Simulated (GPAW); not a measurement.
# PbSe (Clausthalite): what the settings do to the optical spectrum, part 2 of 2

Settings are changed, step by step, from a base run on PbSe (Clausthalite).

GPAW 26.7.0; DFT, PBE, plane-wave PAW (GPAW data sets), scalar-relativistic, RPA, optical limit.

So far. Step 7 (Scissors of 1.2 eV): ε∞ goes from 27.4 to 15.6, at about the same cost with the bands' step included (this step alone took 21 s, against 21 s).

## 8. Scissors of 1.6 eV (continued)

The Im ε has structure finer than the step of the table below, so its rows give means over 1 eV, whole bins alone (the curve runs from 0 to 14.0 eV). Peaks (eV: height): base run 0.2: 7.99, 2.4: 50.2; scissors of 1.6 eV 1.8: 9.09, 4.0: 50.6.

The runs together. Table of Im ε by photon energy; means over each step:

```
photon energy (eV)  base run  scissors of 1.6 eV
                 1      5.30               0.611
                 2      25.5                4.23
                 3      21.4                9.64
                 4      9.38                31.8
                 5      3.85                16.6
                 6      2.58                5.62
                 7      2.36                3.23
                 8      2.63                2.48
                 9      1.98                2.54
                10      1.52                2.50
                11      1.23                1.79
                12      1.09                1.43
                13     0.976                1.22
```

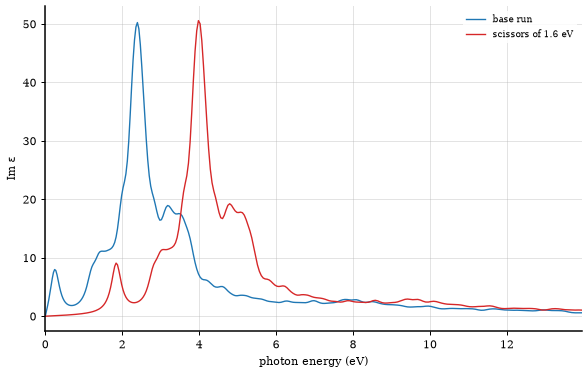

Im ε against photon energy.

ε∞ goes from 27.4 to 14.0, at about the same cost with the bands' step included (this step alone took 21 s, against 21 s).

## 9. Scissors of 2 eV

df.py

```python
from gpaw.response.df import DielectricFunction

df = DielectricFunction('full.gpw', frequencies={'type': 'nonlinear', 'domega0': 0.03, 'omega2': 8},
                        ecut=50,
                        eta=0.15,
                        nbands=38,
                        eshift=2.0,
                        txt='df.txt')
for direction in ['x']:
    df.get_dielectric_function(xc='RPA', direction=direction, filename=f'df_{direction}.csv')
```

The run is started by

```
> OMP_NUM_THREADS=1 python df.py
```

Log:

```text
Using integrator: PointIntegrator
NonLinearFrequencyDescriptor(from 0.000 to 49.845 eV, 465 points)
Nonperiodic BCs:  [False False False]
Using integrator: PointIntegrator
NonLinearFrequencyDescriptor(from 0.000 to 49.845 eV, 465 points)
Nonperiodic BCs:  [False False False]

Calculating chi0 body with:
    Ground state adapter containing:
    Number of spins: 1
    Number of kpoints: 1000
    Number of irreducible kpoints: 47
    Number of completely occupied states: 10
    Number of partially occupied states: 10

    Linear response parametrization:
    q_c: [0.0, 0.0, 0.0]
[...]
Calculating chi0 optical extensions with:
    Ground state adapter containing:
    Number of spins: 1
    Number of kpoints: 1000
    Number of irreducible kpoints: 47
    Number of completely occupied states: 10
    Number of partially occupied states: 10

    Linear response parametrization:
    Number of frequency points: 465
    Planewave cutoff: 50.0
    Number of bands: 38
    Number of planewaves: 59
    Broadening (eta): 0.15
Integrating chi0 head and wings.

Symmetries of q_c:
    Direct symmetries (Uq -> q): 48
    Indirect symmetries (TUq -> q): 0
In total 48 allowed symmetries.

47 groups of equivalent kpoints. 95.3% reduction.

Integral kind: spectral function wings
```

Wall time 21 s (1 thread of Arm Neoverse N1, shared host); peak memory 0.3 GiB.

Read-outs, printed or worked out from the files:

- electronic dielectric constant ε∞, mean over x, y and z (by symmetry where fewer were run): 12.83
- main peak of Im epsilon, first axis: 4.392 eV

The Im ε has structure finer than the step of the table below, so its rows give means over 0.5 eV, whole bins alone (the curve runs from 0 to 14.0 eV). Peaks (eV: height): base run 0.24: 7.99, 2.39: 50.2; scissors of 2 eV 2.24: 9.16, 4.38: 50.6.

The runs together. The Im ε by photon energy; means over each step:

```
photon energy (eV)  base run  scissors of 2 eV
               0.5      3.56             0.117
               1.0      4.42             0.281
               1.5      10.9             0.664
               2.0      21.8              3.88
               2.5      39.1              4.28
               3.0      18.4              4.80
               3.5      16.9              11.2
               4.0      8.14              22.1
               4.5      5.08              39.5
               5.0      3.66              18.7
               5.5      3.05              17.1
               6.0      2.47              8.34
               6.5      2.41              5.21
               7.0      2.43              3.77
               7.5      2.41              3.14
               8.0      2.76              2.55
               8.5      2.37              2.47
               9.0      1.96              2.50
               9.5      1.64              2.47
              10.0      1.59              2.83
              10.5      1.30              2.44
              11.0      1.26              2.02
              11.5      1.15              1.69
              12.0      1.08              1.64
              12.5     0.966              1.35
              13.0      1.02              1.30
              13.5     0.823              1.19
```

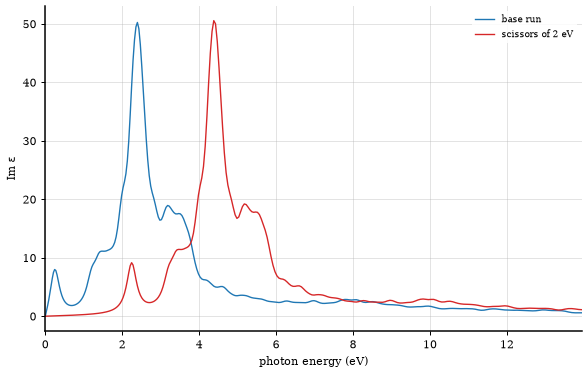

Im ε against photon energy.

ε∞ goes from 27.4 to 12.8, at about the same cost with the bands' step included (this step alone took 21 s, against 21 s).

## 10. The ladder

Times include the step that made the bands; memory is that of the last step alone.

Times are for 1 thread of Arm Neoverse N1, shared host. The series side by side:

```
no.                       run  electronic dielectric constant ε∞, mean over x, y and z (by symmetry where fewer were run)   time  memory (GiB)
  1  dielectric function, RPA                                                                                       27.40  3 min           0.3
  2        scissors of 0.4 eV                                                                                       21.01  3 min           0.3
  3        scissors of 0.8 eV                                                                                       17.72  3 min           0.3
  4        scissors of 1.2 eV                                                                                       15.60  3 min           0.3
  5        scissors of 1.6 eV                                                                                       14.04  3 min           0.3
  6          scissors of 2 eV                                                                                       12.83  3 min           0.3
```

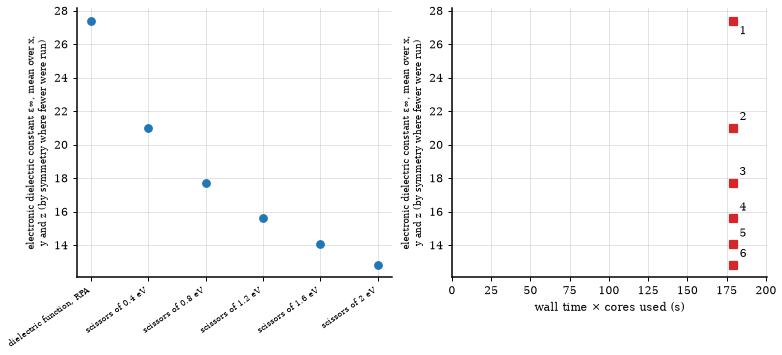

The series as plots; the last panel sets the first result against cost, with the runs numbered as in the table.

## 11. Summary of results

```yaml
electronic_dielectric_constant_eps_infinity_mean_over_x_y_and_z_by_symmetry_where_fewer_were_run_rpa: 27.4
```

**Reading.** ε∞ moves most in “scissors of 2 eV” (-53 %), “scissors of 1.6 eV” (-49 %) and “scissors of 1.2 eV” (-43 %). On the mesh the gap is 0.24 eV and the least direct gap 0.24 eV. Across the runs of step 10 the electronic dielectric constant ε∞, mean over x, y and z (by symmetry where fewer were run) runs from 12.8 (scissors of 2 eV) to 27.4 (dielectric function, RPA). Excitons and phonon-assisted transitions are missing; PBE gaps are as a rule too small, which pulls the onset down and ε∞ up, while the missing spin-orbit coupling works the other way with such heavy atoms. Spin-orbit coupling is left out although heavy atoms are present. The gap is small and seen on the mesh alone; bands may touch between the points, and no carriers' term was added. In the base run the sum runs over mesh points 0.18 Å⁻¹ apart with no interpolation, so peaks are partly noise of the mesh; over so small a direct gap single mesh points weigh heavily, so ε∞, n and their changes from run to run can be far off.

[Machine, clock and banner lines and Python warnings are left out of the logs.]

[Logs are printed without paths, hosts, clocks, repeated set-up lines and the standing remarks that a program may print on its own settings, such as how far it seeks lower states.]

[Hosts, paths, dates, database ids (printed as entryN), source tags and the programs' standing remarks are cut or masked in the printed files.]
